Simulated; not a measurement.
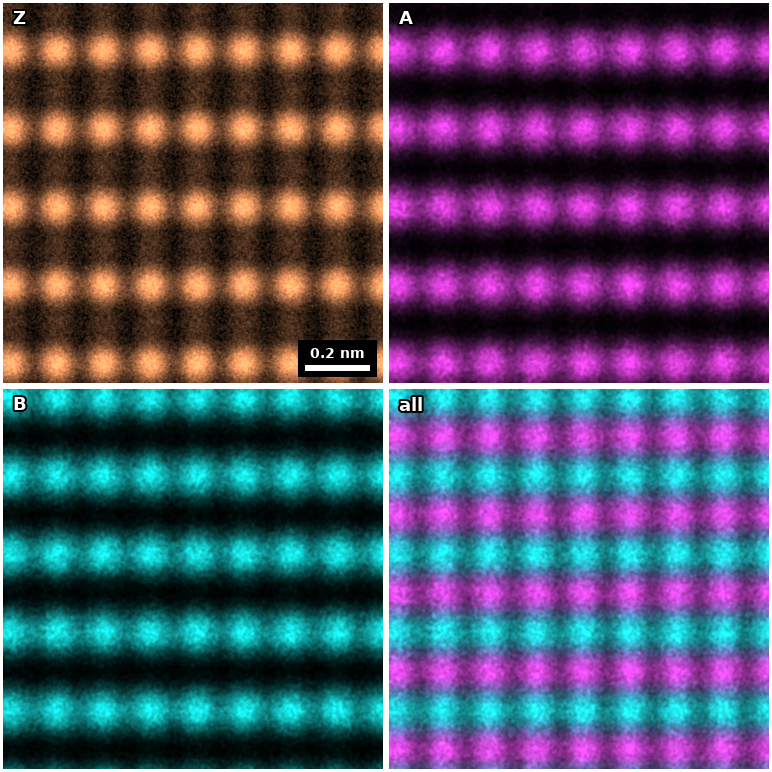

CoO (I4/mmm, No. 139) along [101]. Panel Z: The image is simulated as a sum over atoms of Z^1.7, blurred by a 0.83 Å probe (no channelling). The display is stretched by a gamma of 0.65; percentages refer to the linear signal. Shot noise was added. The other panels are simulated element maps (the number of atoms of one element along the beam, blurred by 1.1 Å, with counting noise; each on its own scale, no channelling); the last overlays them. Atomic positions: the end point of a relaxation at fixed volume with DFT r2SCAN, scalar-relativistic, plane waves, PAW.

```cif
data_structure
_symmetry_space_group_name_H-M 'P 1'
_symmetry_Int_Tables_number 1
_cell_length_a 2.9513
_cell_length_b 2.9513
_cell_length_c 4.5256
_cell_angle_alpha 90.000
_cell_angle_beta 90.000
_cell_angle_gamma 90.000
_cell_volume 39.42
loop_
_atom_site_label
_atom_site_type_symbol
_atom_site_fract_x
_atom_site_fract_y
_atom_site_fract_z
_atom_site_occupancy
Co1 Co 0.00000 0.00000 0.00000 1
O1 O 0.50000 0.50000 0.00000 1
Co2 Co 0.50000 0.50000 0.50000 1
O2 O 0.00000 0.00000 0.50000 1
```

### Which element does each lettered map show?

A: Co, B: O. The projected cell (1.48 × 2.47 Å, 90°) holds 2 columns: 1 of Co and 1 of O. No column is shared by two of the mapped elements.

The r2SCAN fixed-volume relaxation behind this (2 atoms in its input) took 5.5 min on one thread of Arm Neoverse V1, with a peak memory of 0.8 GiB. Launch command: `dft run input.yaml --threads 1 --pin off --max-ram 2560MiB --backend cpu --events-out ev --progress --plain --runs-dir out`. The host was shared, and the program was a development build.
